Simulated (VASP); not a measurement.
# Se: electron bands under strain

Se, trigonal, space group P3₁21 (No. 152), a = 4.366 Å and c = 4.954 Å. Calculated in VASP with the PBE functional (8 × 8 × 6 k-points). Changes of the cell edges count from the unstrained cell. Each panel has its zero at its own valence-band top.

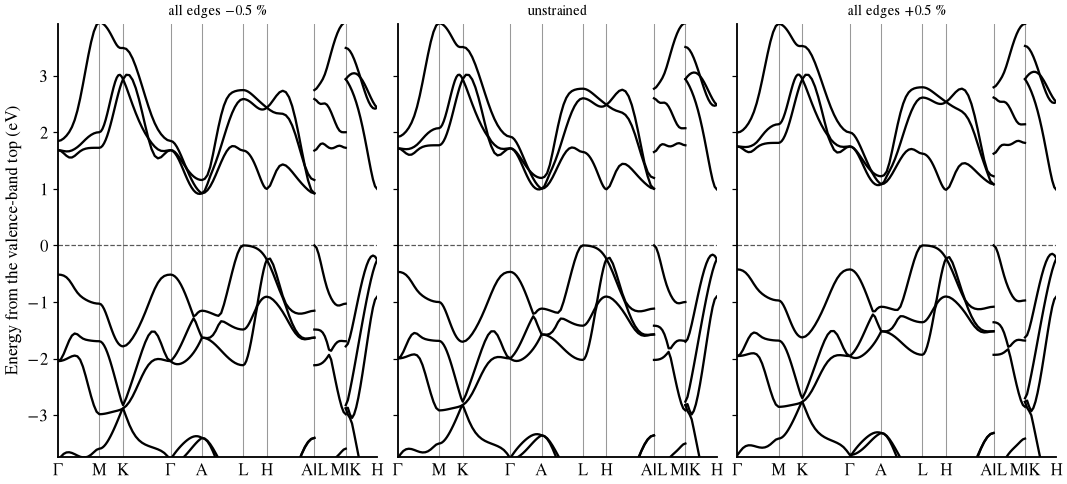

| cell | gap on the path (eV) | smallest vertical gap (eV) | valence top | conduction bottom |
| --- | --- | --- | --- | --- |
| all edges −0.5 % | 0.91 | 1.22 | L | between A and Γ (about 7 % of the way from A) |
| unstrained | 0.99 | 1.20 | L | between A and Γ (about 7 % of the way from A) |
| all edges +0.5 % | 0.98 | 1.18 | L | H |

The gap on this path is largest in the unstrained cell, 0.99 eV, and smallest at all edges −0.5 %, 0.91 eV. PBE as a rule gives too small a gap, so the measured one is probably larger. The run leaves out spin–orbit coupling, which splits some of these bands by up to a few tenths of an eV.

Wall times of the underlying runs (VASP, SCF and bands, PBE, Se, 3 atoms, k-mesh 8×8×6, cutoff 400 eV): 3 runs, 12 to 14 s each, on 4 MPI ranks of Intel Xeon 6975P-C (Granite Rapids), shared host.
